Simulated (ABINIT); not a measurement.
## Run report: Ti3Al, single-point calculation

Ti3Al (P-6m2, 4 atoms in the cell), computed with Kohn-Sham DFT of a periodic cell, PBEsol, PseudoDojo NC SR PBEsol v0.4.1 standard, no spin polarisation (ABINIT 10.8.3).

The structure derives from a Materials Project entry.

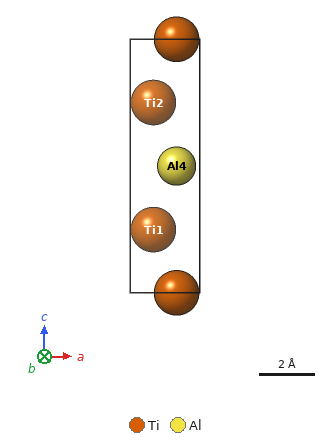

Fig. 1: The input geometry (spheres-only view of the cell of the calculation, along the b axis; atoms are numbered from 1 in the order of the input). An atom can appear more than once, as a periodic image.

The input
```
pp_dirpath "./"
pseudos "Ti.upf, Al.upf"

acell 3*1.0
rprim
     5.5322530196     0.0000000000     0.0000000000
    -2.7661265097     4.7910716551     0.0000000000
     0.0000000000     0.0000000000    17.4352973067
ntypat 2
znucl 22 13
natom 4
typat 1 1 1 2
xred
     0.3333333333     0.6666666667     0.2494060000
     0.3333333333     0.6666666667     0.7505940000
     0.6666666667     0.3333333333     0.0000000000
     0.6666666667     0.3333333333     0.5000000000

ecut 42.0

kptopt 1
ngkpt 10 10 3
nshiftk 1
shiftk 0.0 0.0 0.0

ixc -116133

nband 24
occopt 3
tsmear 0.05 eV

nstep 100
tolvrs 1.0e-10

iomode 3
prtwf 0
prteig 0
prtebands 0
enunit 1
prtden 1
prtvha 1
prtvclmb 1
prtpot 1
prtelf 1
```

Run as:
```bash
abinit run.abi > log 2>&1
```

What the program printed
```
.Version 10.8.3 of ABINIT
 Symmetries : space group P-6 m 2 (#187); Bravais hP (primitive hexag.)
================================================================================
 Values of the parameters that define the memory need of the present run
     intxc =       0    ionmov =       0      iscf =       7    lmnmax =       6
     lnmax =       6     mgfft =     108  mpssoang =       3    mqgrid =    5087
     natom =       4  nloc_mem =       1    nspden =       1   nspinor =       1
    nsppol =       1      nsym =      12    n1xccc =    2501    ntypat =       2
    occopt =       3   xclevel =       2
       mpw =        6034          nfft =      139968          nkpt =          28
================================================================================
================================================================================

--------------------------------------------------------------------------------
------------- Echo of variables that govern the present computation ------------
--------------------------------------------------------------------------------
 -outvars: echo values of preprocessed input variables --------
            acell      1.0000000000E+00  1.0000000000E+00  1.0000000000E+00 Bohr
              amu      4.78800000E+01  2.69815390E+01
             ecut      4.20000000E+01 Hartree
           enunit           1
              ixc     -116133
         kptrlatt       10    0    0      0   10    0      0    0    3
          kptrlen      5.23058919E+01
            natom           4
            nband          24
            ngfft          36      36     108
             nkpt          28
            nstep         100
             nsym          12
           ntypat           2
           occopt           3
        prtebands           0
           prteig           0
           prtelf           1
           prtpot           1
         prtvclmb           1
           prtvha           1
            prtwf           0
            rprim      5.5322530196E+00  0.0000000000E+00  0.0000000000E+00
                      -2.7661265097E+00  4.7910716551E+00  0.0000000000E+00
                       0.0000000000E+00  0.0000000000E+00  1.7435297307E+01
          spgroup         187
           tolvrs      1.00000000E-10
           tsmear      1.83746611E-03 Hartree
            typat      1  1  1  2
           xangst      1.8165528882E-10  1.6902172892E+00  2.3011100394E+00
                       1.8165528882E-10  1.6902172892E+00  6.9252519543E+00
                       1.4637711106E+00  8.4510864457E-01  0.0000000000E+00
                       1.4637711106E+00  8.4510864457E-01  4.6131809969E+00
            xcart      3.4327874520E-10  3.1940477699E+00  4.3484677601E+00
                       3.4327874520E-10  3.1940477699E+00  1.3086829547E+01
                       2.7661265101E+00  1.5970238849E+00  0.0000000000E+00
                       2.7661265101E+00  1.5970238849E+00  8.7176486534E+00
             xred      3.3333333337E-01  6.6666666663E-01  2.4940600000E-01
                       3.3333333337E-01  6.6666666663E-01  7.5059400000E-01
                       6.6666666670E-01  3.3333333330E-01  0.0000000000E+00
                       6.6666666670E-01  3.3333333330E-01  5.0000000000E-01
            znucl       22.00000   13.00000

================================================================================

 chkinp: Checking input parameters for consistency.

================================================================================
== DATASET  1 ==================================================================

--- !DatasetInfo
iteration_state: {dtset: 1, }
dimensions: {natom: 4, nkpt: 28, mband: 24, nsppol: 1, nspinor: 1, nspden: 1, mpw: 6034, }
cutoff_energies: {ecut:  42.0, pawecutdg:  -1.0, }
electrons: {nelect:   3.90000000E+01, charge:   0.00000000E+00, occopt:   3.00000000E+00, tsmear:   1.83746611E-03, }
meta: {optdriver: 0, ionmov: 0, optcell: 0, iscf: 7, paral_kgb: 0, }
...

 Real(R)+Recip(G) space primitive vectors, cartesian coordinates (Bohr,Bohr^-1):
 R(1)=  5.5322530  0.0000000  0.0000000  G(1)=  0.1807582  0.1043608  0.0000000
 R(2)= -2.7661265  4.7910717  0.0000000  G(2)=  0.0000000  0.2087216  0.0000000
 R(3)=  0.0000000  0.0000000 17.4352973  G(3)=  0.0000000  0.0000000  0.0573549
 Unit cell volume ucvol=  4.6212989E+02 bohr^3
 Angles (23,13,12)=  9.00000000E+01  9.00000000E+01  1.20000000E+02 degrees

 getcut: wavevector=  0.0000  0.0000  0.0000  ngfft=  36  36 108
         ecut(hartree)=     42.000   => boxcut(ratio)=   2.12327

--- Pseudopotential description ------------------------------------------------
- pspini: atom type   1  psp file is ./Ti.upf
12 -116133 2 -1 1586                          pspcod,pspxc,lmax,lloc,mmax
     nproj     2     2     2

- pspini: atom type   2  psp file is ./Al.upf
12 -116133 2 -1 1876                          pspcod,pspxc,lmax,lloc,mmax
     nproj     2     2     2

   1.75471523E+03                                ecore*ucvol(ha*bohr**3)
--------------------------------------------------------------------------------

================================================================================

--- !BeginCycle
iteration_state: {dtset: 1, }
solver: {iscf: 7, nstep: 100, nline: 4, wfoptalg: 0, }
tolerances: {tolvrs: 1.00E-10, }
...

     iter   Etot(hartree)      deltaE(h)  residm     vres2
 ETOT  1  -179.86910289231    -1.799E+02 1.574E-01 6.925E+02
 ETOT  2  -179.76804507723     1.011E-01 5.373E-02 4.917E+03
 ETOT  3  -179.90139283243    -1.333E-01 1.207E-02 1.423E+04
 ETOT  4  -180.21859755773    -3.172E-01 8.258E-03 7.593E+02
 ETOT  5  -180.23944997855    -2.085E-02 5.696E-03 9.252E+00
 ETOT  6  -180.24068449152    -1.235E-03 5.786E-03 2.887E+00
 ETOT  7  -180.24102514963    -3.407E-04 3.517E-03 5.655E-01
 ETOT  8  -180.24114620352    -1.211E-04 2.127E-03 1.508E-01
 ETOT  9  -180.24119132651    -4.512E-05 1.698E-03 7.599E-02
 ETOT 10  -180.24121310400    -2.178E-05 1.076E-03 6.650E-04
 ETOT 11  -180.24122181826    -8.714E-06 9.866E-04 2.210E-03
 ETOT 12  -180.24122605494    -4.237E-06 8.164E-04 1.453E-03
 ETOT 13  -180.24122803324    -1.978E-06 9.996E-04 3.521E-04
 ETOT 14  -180.24122901407    -9.808E-07 8.534E-04 7.247E-06
 ETOT 15  -180.24122948730    -4.732E-07 1.277E-03 1.394E-04
 ETOT 16  -180.24122972964    -2.423E-07 8.005E-04 4.208E-05
 ETOT 17  -180.24122984700    -1.174E-07 8.793E-04 1.160E-04
 ETOT 18  -180.24122991282    -6.581E-08 6.746E-04 2.811E-05
 ETOT 19  -180.24122994389    -3.107E-08 7.033E-04 5.814E-05
 ETOT 20  -180.24122996195    -1.806E-08 5.191E-04 3.688E-05
 ETOT 21  -180.24122997063    -8.676E-09 5.192E-04 4.536E-05
 ETOT 22  -180.24122997687    -6.240E-09 3.726E-04 1.825E-05
 ETOT 23  -180.24122997989    -3.019E-09 3.615E-04 6.524E-06
 ETOT 24  -180.24122998149    -1.597E-09 2.545E-04 1.039E-06
 ETOT 25  -180.24122998232    -8.370E-10 2.416E-04 4.756E-07
 ETOT 26  -180.24122998266    -3.375E-10 1.680E-04 3.779E-06
 ETOT 27  -180.24122998294    -2.760E-10 1.573E-04 2.902E-06
 ETOT 28  -180.24122998314    -2.068E-10 1.173E-04 9.010E-07
 ETOT 29  -180.24122998325    -1.029E-10 1.006E-04 3.530E-08
 ETOT 30  -180.24122998329    -4.783E-11 1.133E-04 3.654E-08
 ETOT 31  -180.24122998332    -2.439E-11 9.639E-05 1.737E-08
 ETOT 32  -180.24122998334    -1.731E-11 1.075E-04 1.885E-08
 ETOT 33  -180.24122998335    -1.643E-11 9.069E-05 3.300E-09
 ETOT 34  -180.24122998335     5.684E-14 1.000E-04 1.398E-09
 ETOT 35  -180.24122998336    -9.294E-12 8.385E-05 1.121E-10
 ETOT 36  -180.24122998336     2.530E-12 9.140E-05 1.585E-11

 At SCF step   36       vres2   =  1.59E-11 < tolvrs=  1.00E-10 =>converged.

 Compute ELF
--------------------------------------------------------------------------------

 Compute kinetic energy density

 Compute gradient of the electron density
 Electron Localization Function (ELF) [min:0;max:1]
)     Maximum=    8.6511E-01  at reduced coord.    0.3333    0.6667    0.6944
)     Minimum=    4.8780E-06  at reduced coord.    0.6667    0.3333    0.5000
   Integrated=    1.8197E+02

--------------------------------------------------------------------------------
 End of ELF section

 Cartesian components of stress tensor (hartree/bohr^3)
  sigma(1 1)=  1.18144189E-04  sigma(3 2)=  0.00000000E+00
  sigma(2 2)=  1.18144189E-04  sigma(3 1)=  0.00000000E+00
  sigma(3 3)=  1.12674528E-04  sigma(2 1)= -1.73960773E-13

--- !ResultsGS
iteration_state: {dtset: 1, }
comment   : Summary of ground state results
lattice_vectors:
- [  5.5322530,   0.0000000,   0.0000000, ]
- [ -2.7661265,   4.7910717,   0.0000000, ]
- [  0.0000000,   0.0000000,  17.4352973, ]
lattice_lengths: [   5.53225,    5.53225,   17.43530, ]
lattice_angles: [ 90.000,  90.000, 120.000, ] # degrees, (23, 13, 12)
lattice_volume:   4.6212989E+02
convergence: {deltae:  2.530E-12, res2:  1.585E-11, residm:  9.140E-05, diffor: null, }
etotal    :  -1.80241230E+02
entropy   :   0.00000000E+00
fermie    :   3.33571771E-01
cartesian_stress_tensor: # hartree/bohr^3
- [  1.18144189E-04,  -1.73960773E-13,   0.00000000E+00, ]
- [ -1.73960773E-13,   1.18144189E-04,   0.00000000E+00, ]
- [  0.00000000E+00,   0.00000000E+00,   1.12674528E-04, ]
pressure_GPa:  -3.4223E+00
xred      :
- [  3.3333E-01,   6.6667E-01,   2.4941E-01, Ti]
- [  3.3333E-01,   6.6667E-01,   7.5059E-01, Ti]
- [  6.6667E-01,   3.3333E-01,   0.0000E+00, Ti]
- [  6.6667E-01,   3.3333E-01,   5.0000E-01, Al]
cartesian_forces: # hartree/bohr
- [ -2.49092970E-26,   1.41565841E-26,  -1.52175832E-03, ]
- [ -2.49397169E-26,   1.46237575E-26,   1.52175832E-03, ]
- [  7.47400591E-26,  -4.31511932E-26,  -0.00000000E+00, ]
- [ -2.48910451E-26,   1.43708516E-26,  -0.00000000E+00, ]
force_length_stats: {min:   2.87417032E-26, max:   1.52175832E-03, mean:   7.60879159E-04, }
...

 Integrated electronic density in atomic spheres:
 ------------------------------------------------
 Atom  Sphere_radius  Integrated_density
    1        2.00000          9.49374330
    2        2.00000          9.49374330
    3        2.00000          9.50284381
    4        2.00000          0.89810473
================================================================================

 ----iterations are completed or convergence reached----

 Mean square residual over all n,k,spin=   32.004E-08; max=  91.397E-06
 reduced coordinates (array xred) for    4 atoms
       0.333333333367      0.666666666633      0.249406000000
       0.333333333367      0.666666666633      0.750594000000
       0.666666666700      0.333333333300      0.000000000000
       0.666666666700      0.333333333300      0.500000000000
 rms dE/dt=  1.0832E-02; max dE/dt=  2.6532E-02; dE/dt below (all hartree)
    1      -0.000000000000      0.000000000000      0.026532308691
    2       0.000000000000     -0.000000000000     -0.026532308691
    3      -0.000000000000      0.000000000000      0.000000000000
    4      -0.000000000000      0.000000000000      0.000000000000

 cartesian coordinates (angstrom) at end:
    1      0.00000000018166     1.69021728922365     2.30111003941691
    2      0.00000000018166     1.69021728922365     6.92525195434791
    3      1.46377111063179     0.84510864456957     0.00000000000000
    4      1.46377111063179     0.84510864456957     4.61318099688241

 cartesian forces (hartree/bohr) at end:
    1     -0.00000000000000     0.00000000000000    -0.00152175831727
    2     -0.00000000000000     0.00000000000000     0.00152175831727
    3      0.00000000000000    -0.00000000000000    -0.00000000000000
    4     -0.00000000000000     0.00000000000000    -0.00000000000000
 frms,max,avg= 6.2125523E-04 1.5217583E-03   0.000E+00  0.000E+00  0.000E+00 h/b

 cartesian forces (eV/Angstrom) at end:
    1     -0.00000000000000     0.00000000000000    -0.07825195892641
    2     -0.00000000000000     0.00000000000000     0.07825195892641
    3      0.00000000000000    -0.00000000000000    -0.00000000000000
    4     -0.00000000000000     0.00000000000000    -0.00000000000000
 frms,max,avg= 3.1946228E-02 7.8251959E-02   0.000E+00  0.000E+00  0.000E+00 e/A
 length scales=  1.000000000000  1.000000000000  1.000000000000 bohr
              =  0.529177210544  0.529177210544  0.529177210544 angstroms
 Fermi (or HOMO) energy (eV) =   9.07695   Average Vxc (eV)= -11.30645
 Eigenvalues (   eV  ) for nkpt=  28  k points:
 kpt#   1, nband= 24, wtk=  0.00333, kpt=  0.0000  0.0000  0.0000 (reduced coord)
 -47.40797  -47.35830  -47.29867  -24.04586  -23.79254  -23.50002  -23.46714  -23.46714
 -23.42578  -23.42578  -23.38805  -23.38805    0.65027    4.00148    4.25824    6.60268
   8.31257    9.54580    9.81098    9.89636    9.89638    9.98894    9.98894   10.29934
 prteigrs : prtvol=0 or 1, do not print more k-points.

--- !EnergyTerms
iteration_state     : {dtset: 1, }
comment             : Components of total free energy in Hartree
kinetic             :  7.11292822221113E+01
hartree             :  5.55570753479116E+01
xc                  : -2.69794737201217E+01
Ewald energy        : -1.09405484654793E+02
psp_core            :  3.79701741039969E+00
local_psp           : -1.76165097098145E+02
non_local_psp       :  1.82649923237277E+00
internal            : -1.80240181260265E+02
'-kT*entropy'       : -1.04872309445302E-03
total_energy        : -1.80241229983359E+02
total_energy_eV     : -4.90461372652788E+03
band_energy         : -2.22164886308465E+01
...

 Cartesian components of stress tensor (hartree/bohr^3)
  sigma(1 1)=  1.18144189E-04  sigma(3 2)=  0.00000000E+00
  sigma(2 2)=  1.18144189E-04  sigma(3 1)=  0.00000000E+00
  sigma(3 3)=  1.12674528E-04  sigma(2 1)= -1.73960773E-13

-Cartesian components of stress tensor (GPa)         [Pressure= -3.4223E+00 GPa]
- sigma(1 1)=  3.47592203E+00  sigma(3 2)=  0.00000000E+00
- sigma(2 2)=  3.47592204E+00  sigma(3 1)=  0.00000000E+00
- sigma(3 3)=  3.31499906E+00  sigma(2 1)= -5.11810264E-09

== END DATASET(S) ==============================================================
================================================================================

 -outvars: echo values of variables after computation  --------
            acell      1.0000000000E+00  1.0000000000E+00  1.0000000000E+00 Bohr
           etotal     -1.8024122998E+02
            fcart     -2.4909297048E-26  1.4156584101E-26 -1.5217583173E-03
                      -2.4939716902E-26  1.4623757523E-26  1.5217583173E-03
                       7.4740059086E-26 -4.3151193235E-26 -0.0000000000E+00
                      -2.4891045136E-26  1.4370851610E-26 -0.0000000000E+00
            rprim      5.5322530196E+00  0.0000000000E+00  0.0000000000E+00
                      -2.7661265097E+00  4.7910716551E+00  0.0000000000E+00
                       0.0000000000E+00  0.0000000000E+00  1.7435297307E+01
           strten      1.1814418854E-04  1.1814418867E-04  1.1267452799E-04
                       0.0000000000E+00  0.0000000000E+00 -1.7396077292E-13
           xangst      1.8165528882E-10  1.6902172892E+00  2.3011100394E+00
                       1.8165528882E-10  1.6902172892E+00  6.9252519543E+00
                       1.4637711106E+00  8.4510864457E-01  0.0000000000E+00
                       1.4637711106E+00  8.4510864457E-01  4.6131809969E+00
             xred      3.3333333337E-01  6.6666666663E-01  2.4940600000E-01
                       3.3333333337E-01  6.6666666663E-01  7.5059400000E-01
                       6.6666666670E-01  3.3333333330E-01  0.0000000000E+00
                       6.6666666670E-01  3.3333333330E-01  5.0000000000E-01
 Calculation completed.
```

Summary

- outcome: converged
- space group (tolerance 0.01 Å): P-6m2 (187)
- electrons treated: 39
- free energy: −4904.6137 eV
- Fermi energy: 9.077 eV
- gap on the k-point mesh: none (metallic)
- pressure: −3.42 GPa
- largest force (length of the vector): 0.078 eV/Å
- hardware: 1 thread of Arm Neoverse N1, 24 GiB of memory available, shared host
- wall time: 13 min
- peak memory: 0.16 GiB
